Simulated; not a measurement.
# H_i (bond centre, by Cl) in KCl (Fm-3m), charge −1

Wanted: the geometry of H_i (bond centre, by Cl) at charge −1 in KCl (Fm-3m), and the states that it brings. We take a cell of 54 host atoms with 1 H put in.

Calculated with an electronic-structure code; plane-wave PAW DFT, PBEsol; relaxation and single points of a defect supercell at fixed charge in a uniform background.

### Step 1. The structure

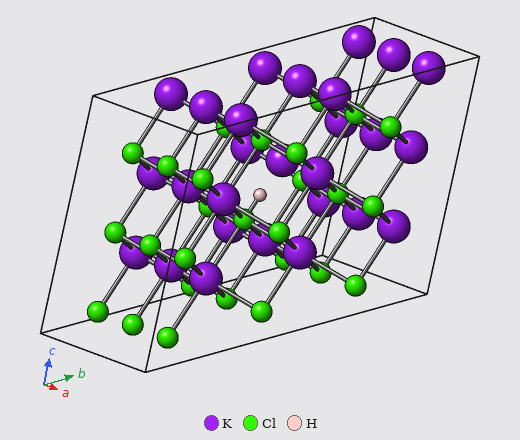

The starting structure, seen slightly off an axis (potassium purple, chlorine green, hydrogen pink).

The cell holds 55 atoms: 27 K, 27 Cl and 1 H. Cell: a = 13.243 Å, b = 13.243 Å, c = 13.243 Å, α = 60.0°, β = 60.0°, γ = 60.0°. It derives from KCl (space group Fm-3m). Nearest the centre at fractional (0.431, 0.569, 0.569): H55 at 0.00 Å, Cl28 at 1.29 Å, K35 at 1.83 Å, K51 at 3.38 Å, K47 at 3.38 Å, K29 at 3.38 Å, K33 at 3.38 Å, Cl16 at 3.62 Å. The cell carries charge −1.

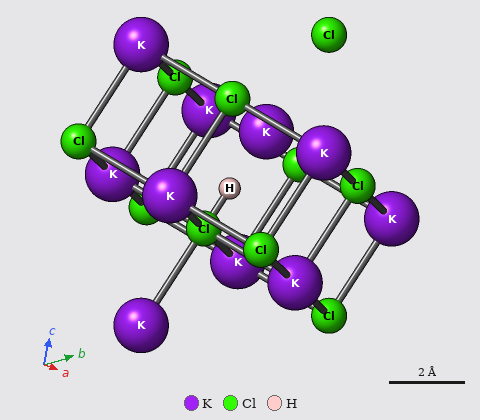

The atoms within 5 Å of the centre. Bonds to atoms that aren't drawn are left out.

Screening for the image-charge correction: ε∞ = 2.38, ε0 = 5.25, from a response run on this crystal (DFPT, PBEsol) at that run's own cell.

The cell's shortest repeat is 13.2 Å.

### Step 2. Relaxation, PBEsol

Random displacements of about 0.05 Å break the site symmetry at the start, so that the relaxation can reach a distorted minimum if there is one. Forces are taken at one point at (¼, ¼, ¼). The cell holds 1 electron more than the neutral one, with a uniform background that keeps it neutral on the whole.

The input, qm1.relax/input.yaml:

```yaml
crystal:
  lattice:
    - [0.0, 9.36444517, 9.36444517]
    - [9.36444517, 0.0, 9.36444517]
    - [9.36444517, 9.36444517, 0.0]
  atoms:
    - { symbol: K, position: [0.0, 0.0, 0.0] }
    - { symbol: Cl, position: [0.16666667, 0.16666667, 0.16666667] }
    - { symbol: K, position: [0.0, 0.0, 0.33333333] }
    - { symbol: Cl, position: [0.16666667, 0.16666667, 0.5] }
    - { symbol: K, position: [0.0, 0.0, 0.66666667] }
    - { symbol: Cl, position: [0.16666667, 0.16666667, 0.83333333] }
    - { symbol: K, position: [0.0, 0.33333333, 0.0] }
    - { symbol: Cl, position: [0.16666667, 0.5, 0.16666667] }
    - { symbol: K, position: [0.0, 0.33333333, 0.33333333] }
    - { symbol: Cl, position: [0.16666667, 0.5, 0.5] }
    - { symbol: K, position: [0.0, 0.33333333, 0.66666667] }
    - { symbol: Cl, position: [0.16666667, 0.5, 0.83333333] }
    - { symbol: K, position: [0.0, 0.66666667, 0.0] }
    - { symbol: Cl, position: [0.16666667, 0.83333333, 0.16666667] }
    - { symbol: K, position: [0.0, 0.66666667, 0.33333333] }
    - { symbol: Cl, position: [0.16666667, 0.83333333, 0.5] }
    - { symbol: K, position: [0.0, 0.66666667, 0.66666667] }
    - { symbol: Cl, position: [0.16666667, 0.83333333, 0.83333333] }
    - { symbol: K, position: [0.33333333, 0.0, 0.0] }
    - { symbol: Cl, position: [0.5, 0.16666667, 0.16666667] }
    - { symbol: K, position: [0.33333333, 0.0, 0.33333333] }
    - { symbol: Cl, position: [0.5, 0.16666667, 0.5] }
    - { symbol: K, position: [0.33333333, 0.0, 0.66666667] }
    - { symbol: Cl, position: [0.5, 0.16666667, 0.83333333] }
    - { symbol: K, position: [0.33333333, 0.33333333, 0.0] }
    - { symbol: Cl, position: [0.5, 0.5, 0.16666667] }
    - { symbol: K, position: [0.33333333, 0.33333333, 0.33333333] }
    - { symbol: Cl, position: [0.5, 0.5, 0.5] }
    - { symbol: K, position: [0.33333333, 0.33333333, 0.66666667] }
    - { symbol: Cl, position: [0.5, 0.5, 0.83333333] }
    - { symbol: K, position: [0.33333333, 0.66666667, 0.0] }
    - { symbol: Cl, position: [0.5, 0.83333333, 0.16666667] }
    - { symbol: K, position: [0.33333333, 0.66666667, 0.33333333] }
    - { symbol: Cl, position: [0.5, 0.83333333, 0.5] }
    - { symbol: K, position: [0.33333333, 0.66666667, 0.66666667] }
    - { symbol: Cl, position: [0.5, 0.83333333, 0.83333333] }
    - { symbol: K, position: [0.66666667, 0.0, 0.0] }
    - { symbol: Cl, position: [0.83333333, 0.16666667, 0.16666667] }
    - { symbol: K, position: [0.66666667, 0.0, 0.33333333] }
    - { symbol: Cl, position: [0.83333333, 0.16666667, 0.5] }
    - { symbol: K, position: [0.66666667, 0.0, 0.66666667] }
    - { symbol: Cl, position: [0.83333333, 0.16666667, 0.83333333] }
    - { symbol: K, position: [0.66666667, 0.33333333, 0.0] }
    - { symbol: Cl, position: [0.83333333, 0.5, 0.16666667] }
    - { symbol: K, position: [0.66666667, 0.33333333, 0.33333333] }
    - { symbol: Cl, position: [0.83333333, 0.5, 0.5] }
    - { symbol: K, position: [0.66666667, 0.33333333, 0.66666667] }
    - { symbol: Cl, position: [0.83333333, 0.5, 0.83333333] }
    - { symbol: K, position: [0.66666667, 0.66666667, 0.0] }
    - { symbol: Cl, position: [0.83333333, 0.83333333, 0.16666667] }
    - { symbol: K, position: [0.66666667, 0.66666667, 0.33333333] }
    - { symbol: Cl, position: [0.83333333, 0.83333333, 0.5] }
    - { symbol: K, position: [0.66666667, 0.66666667, 0.66666667] }
    - { symbol: Cl, position: [0.83333333, 0.83333333, 0.83333333] }
    - { symbol: H, position: [0.431039, 0.568961, 0.568961] }
  host:
    repeats: [3, 3, 3]
    atoms:
      - { symbol: K, position: [0.0, 0.0, 0.0] }
      - { symbol: Cl, position: [0.5, 0.5, 0.5] }
total_charge: -1
basis:
  ecutwfc: 420
  xc_grid: 2
hamiltonian:
  xc: pbesol
kpoints:
  mp_grid: { grid: [1, 1, 1], shift: [0.25, 0.25, 0.25] }
scf:
  occupations: { method: fixed }
  max_iter: 60
output:
  forces: true
  charged_corrections:
    epsilon: 2.38
    static_epsilon: 5.25
    defect_position: [0.431039, 0.568961, 0.568961]
relax:
  f_tol: 0.02
  max_steps: 80
  random_displacement: { amplitude: 0.05, seed: 1370 }
checkpoint:
  write: "../qm1.relax.run"
  compress: false
  write_wavefunctions: true
  write_every: 100000
```

Launch:

```bash
dft run input.yaml --threads 4 --pin off --max-ram 14131MiB --backend cpu --events-out ev --progress --plain --runs-dir out
```

Numbers of over 12 decimals in the logs are rounded to 6 here.

The log of the run:

```text
[... repeated set-up lines and file paths are left out, and long positions are rounded to six places ...]
Engine: dft, aarch64-unknown-linux-gnu
Pseudopotentials: kind: paw
Pseudopotential: K, paw, valence charge 9, recommended cutoff 420 eV (normal), K.paw
Pseudopotential: Cl, paw, valence charge 7, recommended cutoff 420 eV (normal), Cl.paw
Pseudopotential: H, paw, valence charge 1, recommended cutoff 420 eV (normal), H.paw
Functional definition: PBEsol
  exchange = pbesol_x
  correlation = pbesol_c
Crystal: 55 atoms, lattice volume = 1642.389 Å³
Basis set: ecut = 420 eV, 32143 PW (Γ), exchange–correlation on 180×180×180 points (8 copies of the dense FFT grid, shifted against one another)
Bands: 272, of which v1, the nominal top of the filled ones, is band 217 counted from 1 (216 counted from 0)
Symmetry: 1 space group operations
k-points: 1
Non-local potential: K, projectors of the file, l = 0: 3, l = 1: 2, l = 2: 2
Non-local potential: Cl, projectors of the file, l = 0: 2, l = 1: 2, l = 2: 2
Non-local potential: H, projectors of the file, l = 0: 2, l = 1: 1
PAW form: soft (Blöchl's): semilocal exchange-correlation on the pseudo side does not see the compensation charge
PAW frozen core: K, regenerated for the run's functional, and the local potential with it (the file was generated under x = pbe(κ = 0.804, μ = 0.219515), c = pbe(β = 0.066725))
PAW frozen core: Cl, regenerated for the run's functional, and the local potential with it (the file was generated under x = pbe(κ = 0.804, μ = 0.219515), c = pbe(β = 0.066725))
PAW one-centre angular grid: K, 110 points (default); XC on 64 Gauss nodes
PAW one-centre angular grid: Cl, 110 points (default); XC on 64 Gauss nodes
PAW one-centre angular grid: H, 110 points (default); XC on 64 Gauss nodes
Initial density: superposition of atomic densities (neutral atoms scaled as one to the charged cell's electrons: chi_scale 0, normalization atom), corrected by the library's trained network
Initial wavefunctions: pseudopotential atomic-orbital guess
Functional: x = pbesol(κ = 0.804, μ = 0.123457), c = pbesol(β = 0.046)
SCF iter   1: F=—  HF=-69685.691889 eV  |F-HF|=—  |Δ(HF+E_count)|=         —  Δρ=1.12e-2  dr2=7.03e0  ethr=1.77e-3  ⟨swp⟩=11.0  Hψ=1117  notcnv=0  defer=51
preconditioner: auto → Resta (q_TF=auto, 2.186 Å⁻¹)  ε∞=2.6  [insulator: Δε(μ)=0.872 eV  Ē_g=14.241 eV  n_scr=282 (ndim 8)  ℏωp=17.8 eV  f_vac=0.078  ε∞_Penn≈2.6]
SCF iter   2: F=—  HF=-69685.148638 eV  |F-HF|=—  |Δ(HF+E_count)|=   5.43e-1  Δρ=7.29e-3  dr2=2.32e0  ethr=1.62e-3  ⟨swp⟩=6.0  Hψ=503  notcnv=0  defer=53
SCF iter   3: F=—  HF=-69684.699531 eV  |F-HF|=—  |Δ(HF+E_count)|=   4.49e-1  Δρ=3.19e-3  dr2=2.67e-1  ethr=5.33e-4  ⟨swp⟩=5.0  Hψ=493  notcnv=0  defer=53
SCF iter   4: F=—  HF=-69684.755856 eV  |F-HF|=—  |Δ(HF+E_count)|=   5.63e-2  Δρ=3.69e-3  dr2=7.56e-1  ethr=6.15e-5  ⟨swp⟩=5.0  Hψ=600  notcnv=0  defer=54  recentre
SCF iter   5: F=—  HF=-69684.691480 eV  |F-HF|=—  |Δ(HF+E_count)|=   6.44e-2  Δρ=1.60e-3  dr2=8.39e-2  ethr=6.15e-5  ⟨swp⟩=7.0  Hψ=447  notcnv=0  defer=53
SCF iter   6: F=—  HF=-69684.684598 eV  |F-HF|=—  |Δ(HF+E_count)|=   6.88e-3  Δρ=4.29e-4  dr2=8.57e-3  ethr=1.93e-5  ⟨swp⟩=3.0  Hψ=483  notcnv=0  defer=53
SCF iter   7: F=—  HF=-69684.681389 eV  |F-HF|=—  |Δ(HF+E_count)|=   3.21e-3  Δρ=8.10e-5  dr2=4.65e-4  ethr=1.98e-6  ⟨swp⟩=4.0  Hψ=417  notcnv=0  defer=53
SCF iter   8: F=-69684.681400 eV  HF=-69684.681396 eV  |F-HF|=4.26e-6  |Δ(HF+E_count)|=   7.12e-6  Δρ=1.10e-5  dr2=3.66e-6  ethr=2.30e-9  ⟨swp⟩=7.0  Hψ=964  notcnv=0
SCF 1 converged in 8 iterations: F = -69684.681400 eV  dr2 = 3.66e-6
  greatest PAW one-centre occupation: 0.987 electrons in one spin orbital (limit 2), on the K atom at site 34 (counted from 0), in its partial waves of l = 0
relax step   1: F+E_penalty+E_count = -69684.68140016 eV  Δ(F+E_penalty+E_count) = +0.000e0 eV  max|allowed force component| = 4.891e0 eV/Å  Δτ_max = 0.0000 Å  (8 SCF iters, dr2 threshold 1.00e-5 eV, accepted)
[... the SCF cycles and remarks between the steps are left out from here to the last step ...]
relax step   2: F+E_penalty+E_count = -69685.55291486 eV  Δ(F+E_penalty+E_count) = -8.715e-1 eV  max|allowed force component| = 3.879e0 eV/Å  Δτ_max = 0.1950 Å  (6 SCF iters, dr2 threshold 1.00e-4 eV, accepted)
relax step   3: F+E_penalty+E_count = -69686.39797237 eV  Δ(F+E_penalty+E_count) = -8.451e-1 eV  max|allowed force component| = 2.641e0 eV/Å  Δτ_max = 0.1936 Å  (8 SCF iters, dr2 threshold 1.00e-4 eV, accepted)
relax step   4: F+E_penalty+E_count = -69687.07395856 eV  Δ(F+E_penalty+E_count) = -6.760e-1 eV  max|allowed force component| = 2.011e0 eV/Å  Δτ_max = 0.1948 Å  (8 SCF iters, dr2 threshold 1.00e-4 eV, accepted)
relax step   5: F+E_penalty+E_count = -69687.62977460 eV  Δ(F+E_penalty+E_count) = -5.558e-1 eV  max|allowed force component| = 9.073e-1 eV/Å  Δτ_max = 0.1953 Å  (5 SCF iters, dr2 threshold 1.00e-4 eV, accepted)
relax step   6: F+E_penalty+E_count = -69688.08554984 eV  Δ(F+E_penalty+E_count) = -4.558e-1 eV  max|allowed force component| = 5.017e-1 eV/Å  Δτ_max = 0.2000 Å  (5 SCF iters, dr2 threshold 1.00e-4 eV, accepted)
relax step   7: F+E_penalty+E_count = -69688.39072376 eV  Δ(F+E_penalty+E_count) = -3.052e-1 eV  max|allowed force component| = 4.106e-1 eV/Å  Δτ_max = 0.2000 Å  (5 SCF iters, dr2 threshold 5.13e-5 eV, accepted)
relax step   8: F+E_penalty+E_count = -69688.56781689 eV  Δ(F+E_penalty+E_count) = -1.771e-1 eV  max|allowed force component| = 3.212e-1 eV/Å  Δτ_max = 0.1967 Å  (5 SCF iters, dr2 threshold 5.16e-5 eV, accepted)
relax step   9: F+E_penalty+E_count = -69688.69799382 eV  Δ(F+E_penalty+E_count) = -1.302e-1 eV  max|allowed force component| = 3.058e-1 eV/Å  Δτ_max = 0.1958 Å  (4 SCF iters, dr2 threshold 6.31e-5 eV, accepted)
relax step  10: F+E_penalty+E_count = -69688.81470785 eV  Δ(F+E_penalty+E_count) = -1.167e-1 eV  max|allowed force component| = 2.483e-1 eV/Å  Δτ_max = 0.1958 Å  (4 SCF iters, dr2 threshold 5.72e-5 eV, accepted)
relax step  11: F+E_penalty+E_count = -69688.94015144 eV  Δ(F+E_penalty+E_count) = -1.254e-1 eV  max|allowed force component| = 2.201e-1 eV/Å  Δτ_max = 0.1960 Å  (5 SCF iters, dr2 threshold 4.06e-5 eV, accepted)
relax step  12: F+E_penalty+E_count = -69689.07104731 eV  Δ(F+E_penalty+E_count) = -1.309e-1 eV  max|allowed force component| = 2.090e-1 eV/Å  Δτ_max = 0.1960 Å  (5 SCF iters, dr2 threshold 3.19e-5 eV, accepted)
relax step  13: F+E_penalty+E_count = -69689.20083673 eV  Δ(F+E_penalty+E_count) = -1.298e-1 eV  max|allowed force component| = 1.860e-1 eV/Å  Δτ_max = 0.2000 Å  (5 SCF iters, dr2 threshold 3.44e-5 eV, accepted)
relax step  14: F+E_penalty+E_count = -69689.32473030 eV  Δ(F+E_penalty+E_count) = -1.239e-1 eV  max|allowed force component| = 1.298e-1 eV/Å  Δτ_max = 0.2000 Å  (5 SCF iters, dr2 threshold 2.74e-5 eV, accepted)
relax step  15: F+E_penalty+E_count = -69689.39921754 eV  Δ(F+E_penalty+E_count) = -7.449e-2 eV  max|allowed force component| = 3.845e-2 eV/Å  Δτ_max = 0.2000 Å  (5 SCF iters, dr2 threshold 8.19e-6 eV, accepted)
SCF iter   1: F=—  HF=-69689.418797 eV  |F-HF|=—  |Δ(HF+E_count)|=         —  Δρ=1.18e-3  dr2=3.24e-2  ethr=7.49e-5  ⟨swp⟩=5.0  Hψ=542  notcnv=0  defer=53
SCF iter   2: F=—  HF=-69689.409399 eV  |F-HF|=—  |Δ(HF+E_count)|=   9.40e-3  Δρ=4.62e-4  dr2=4.55e-3  ethr=7.47e-6  ⟨swp⟩=2.0  Hψ=418  notcnv=0  defer=53
SCF iter   3: F=—  HF=-69689.408225 eV  |F-HF|=—  |Δ(HF+E_count)|=   1.17e-3  Δρ=1.13e-4  dr2=2.43e-4  ethr=1.05e-6  ⟨swp⟩=2.0  Hψ=352  notcnv=0  defer=50
SCF iter   4: F=—  HF=-69689.408206 eV  |F-HF|=—  |Δ(HF+E_count)|=   1.90e-5  Δρ=1.66e-5  dr2=6.65e-6  ethr=5.59e-8  ⟨swp⟩=3.0  Hψ=417  notcnv=0  defer=50
SCF iter   5: F=—  HF=-69689.405202 eV  |F-HF|=—  |Δ(HF+E_count)|=   3.00e-3  Δρ=5.24e-6  dr2=5.77e-7  ethr=1.53e-9  ⟨swp⟩=2.0  Hψ=389  notcnv=0  defer=50
SCF iter   6: F=-69689.405202 eV  HF=-69689.405202 eV  |F-HF|=4.06e-8  |Δ(HF+E_count)|=   2.50e-7  Δρ=1.06e-6  dr2=2.18e-8  ethr=2.30e-11  ⟨swp⟩=4.0  Hψ=802  notcnv=0
SCF 16 converged in 6 iterations: F = -69689.405202 eV  dr2 = 2.18e-8
relax step  16: F+E_penalty+E_count = -69689.40520224 eV  Δ(F+E_penalty+E_count) = -5.985e-3 eV  max|allowed force component| = 6.595e-3 eV/Å  Δτ_max = 0.0583 Å  (6 SCF iters, accepted)
NSCF: frozen V_eff on 1 k-points
the band table was solved once a step of the walk had ended and its energy, with any forces and stress, was formed, with the checks that follow a solve (1308 applications of the Hamiltonian). They found nothing against the state; [...]
SCF converged after 6 iterations
Free energy (F): -69689.405202 eV
Harris-Foulkes:  -69689.405202 eV  (|F-HF|=4.06e-8)
Internal energy: -69689.405202 eV  (E = F + TS)
E sigma→0 (E₀):  -69689.405202 eV
Fermi energy:    4.125306 eV
--- Per-component energies (eV) ---
  E_band       = -3474.664140
  E_kinetic    = 11242.864157
  E_local      = -22276.751176  (includes V_loc(G=0)·N_el)
  E_nonlocal   = 1148.454282
  E_hartree    = 7436.235280
  E_xc         = -6498.074614
  E_vxc        = -7738.968150  (∫ρ·V_xc dr)
  E_paw        = -37899.473810  (= ΣΔE_a)
  E_vpaw       = -722.734644  (= ΣTr[D̂ρ^β])
  E_aug_tail   = 0.001306  (compensation charges beyond the density's cutoff)
  E_ewald      = -22847.691193
  E_core_change = 5.030566  (= ΣΔE_core)
  E_smearing   = -0.000000  (= −TS)
  E_closure    = -0.000000  (closes the sum)
  E_deformation_potential = -10.183908  (in the stress; not in F)
  Σ components = -69689.405202   (vs F -69689.405202, Δ=0.00e0)
--- Forces (eV/Å), atoms counted from 1 ---
  atom   1  K      0.00017691    -0.00019627     0.00000140
  atom   2  Cl    -0.00059198    -0.00050531    -0.00066187
  [... 9 atoms left out ...]
  atom  12  Cl    -0.00053401    -0.00041513    -0.00009458
  [... 3 atoms left out ...]
  atom  16  Cl    -0.00045253    -0.00028989    -0.00044595
  [... 11 atoms left out ...]
  atom  28  Cl     0.00413821    -0.00060944    -0.00005862
  atom  29  K      0.00059141    -0.00018735    -0.00118975
  atom  30  Cl    -0.00110084    -0.00048304    -0.00086798
  [... 2 atoms left out ...]
  atom  33  K      0.00057720    -0.00153089    -0.00006326
  [... 1 atom left out ...]
  atom  35  K     -0.00259836     0.00034237     0.00030472
  [... 11 atoms left out ...]
  atom  47  K     -0.00169375     0.00416966    -0.00060841
  [... 3 atoms left out ...]
  atom  51  K     -0.00128874    -0.00030900     0.00337004
  [... 3 atoms left out ...]
  atom  55  H      0.00143841     0.00659462     0.00633118
  max |Σ_I F_I| component: 4.75e-6 eV/Å
--- Charged-cell corrections in eV (Makov–Payne, q = -1.000 e, ε = 5.250) ---
  F (periodic)     = -69689.405202  (uncorrected; the corrections below are reported, never added to it)
  E_corr1          = +0.335720  (monopole, q²α_M/2εL)
  F Makov-Payne    = -69689.069483  (F + E_corr1; no measured alignment; for a localised charge, not one spread in a band: unchecked)
  no potential alignment in this run, which stands beside a crystal: run the host's input off dft write-host-input, and read the two finished runs by dft place-levels (neither reads a slab, a wire or a sheet, whose cell leaves a vacuum)
--- Band table (eV) ---
  k-point 0: bands = ["-26.1674", "-26.1640", "-26.1634", "-26.1628", [... 264 left out ...] "9.3971", "9.7147", "9.7702", "9.7713"]
--- Relaxed structure (16 steps of the walk, 16 accepted, 0 SCFs on fresh bases) ---
  F+E_penalty+E_count = -69689.40520224 eV   max|allowed force component| = 6.595e-3 eV/Å
  atoms:
    - { symbol: K, position: [-0.003131, -0.001457, -0.001269] }
    - { symbol: Cl, position: [0.162817, 0.164807, 0.164939] }
    [... 9 atoms left out ...]
    - { symbol: Cl, position: [0.164114, 0.499130, 0.833246] }
    [... 3 atoms left out ...]
    - { symbol: Cl, position: [0.164141, 0.833078, 0.499283] }
    [... 11 atoms left out ...]
    - { symbol: Cl, position: [0.486838, 0.487746, 0.487994] }
    - { symbol: K, position: [0.328856, 0.330524, 0.667975] }
    - { symbol: Cl, position: [0.486355, 0.488361, 0.866294] }
    [... 2 atoms left out ...]
    - { symbol: K, position: [0.328892, 0.667750, 0.330734] }
    [... 1 atom left out ...]
    - { symbol: K, position: [0.353087, 0.658743, 0.658871] }
    [... 11 atoms left out ...]
    - { symbol: K, position: [0.656157, 0.355823, 0.658516] }
    [... 3 atoms left out ...]
    - { symbol: K, position: [0.656197, 0.658416, 0.355880] }
    [... 3 atoms left out ...]
    - { symbol: H, position: [0.580012, 0.582987, 0.583031] }
```

Run time: 3.4 min. Hardware: 4 threads of Arm Neoverse V2, shared host; peak memory 2.6 GiB.

Relaxation path:

```
step  energy less that of the first step (eV)  largest force component (eV/Å)
   1                                   0.0000                          4.8907
   2                                  -0.8715                          3.8790
   3                                  -1.7166                          2.6410
   4                                  -2.3926                          2.0108
   5                                  -2.9484                          0.9073
   6                                  -3.4042                          0.5017
   7                                  -3.7093                          0.4106
   8                                  -3.8864                          0.3212
   9                                  -4.0166                          0.3058
  10                                  -4.1333                          0.2483
  11                                  -4.2588                          0.2201
  12                                  -4.3896                          0.2090
  13                                  -4.5194                          0.1860
  14                                  -4.6433                          0.1298
  15                                  -4.7178                          0.0385
  16                                  -4.7238                          0.0066
```

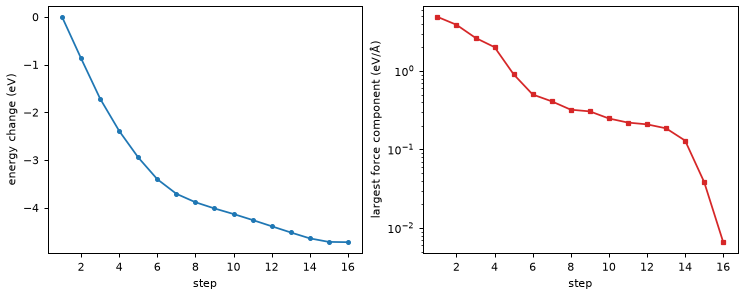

Energy and largest force along the relaxation.

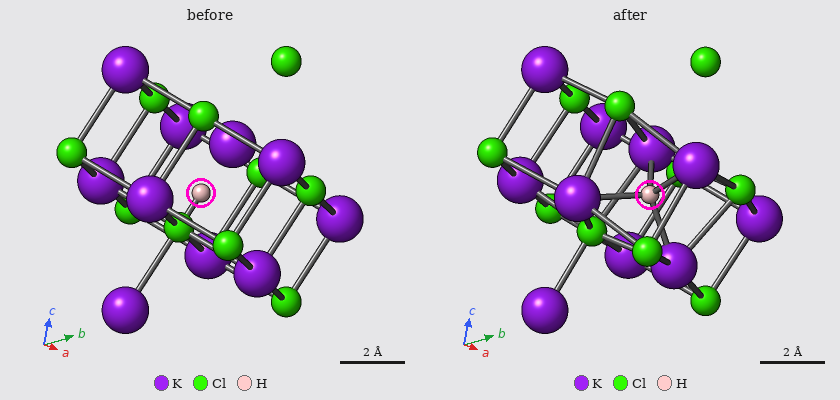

Before and after: the atoms that start within 5 Å of the centre. H55, which moves most, is ringed if it is among them. Bonds to atoms that aren't drawn are left out.

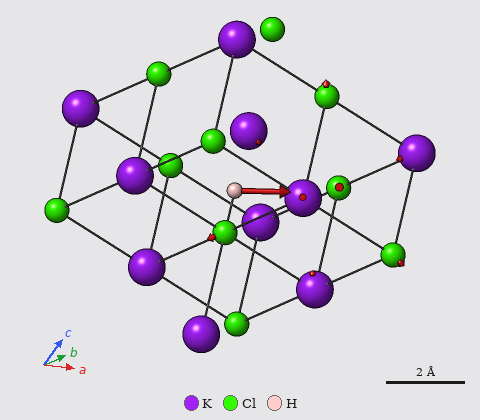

Displacements in the relaxation from the typed sites near the centre, scaled, the mean shift taken out; the longest in the cell stands for 2.17 Å. Bonds to atoms that aren't drawn are left out.

The atoms that moved most (Å, from the sites as typed, ahead of the random displacement, the mean shift of all atoms taken out):

```
atom      dx      dy      dz  length
 H55   0.267   1.525   1.526   2.173
Cl28  -0.223  -0.238  -0.239   0.404
Cl34   0.204  -0.238   0.179   0.361
Cl30   0.204   0.179  -0.237   0.360
Cl46  -0.210   0.175   0.176   0.325
 K53  -0.147  -0.175  -0.175   0.288
 K47   0.138  -0.177   0.111   0.251
 K51   0.138   0.111  -0.176   0.250
```

The largest force component ends at 0.0066 eV/Å, within the tolerance of 0.02 eV/Å. The energy fell by 4.72 eV, counted from the randomly displaced start.

Neighbours of H55 at the end:

```
atom  distance (Å)
 K35         2.454
 K51         2.456
 K47         2.456
 K53         2.458
Cl34         3.063
Cl30         3.063
Cl28         3.065
Cl46         3.067
```

[end of part 1 of 2]

[Logs are printed without paths, hosts, clocks, repeated set-up lines and the standing remarks that a program may print on its own settings, such as how far it seeks lower states.]

[Hosts, paths, dates, database ids (printed as entryN), source tags and the programs' standing remarks are cut or masked in the printed files.]

[A defect's name tells the site on which it was built; relaxed atoms can leave that site.]

[For some hosts the program warned that the k-mesh of the response run may be too coarse for force constants and the static dielectric constant; such warnings are not shown here.]
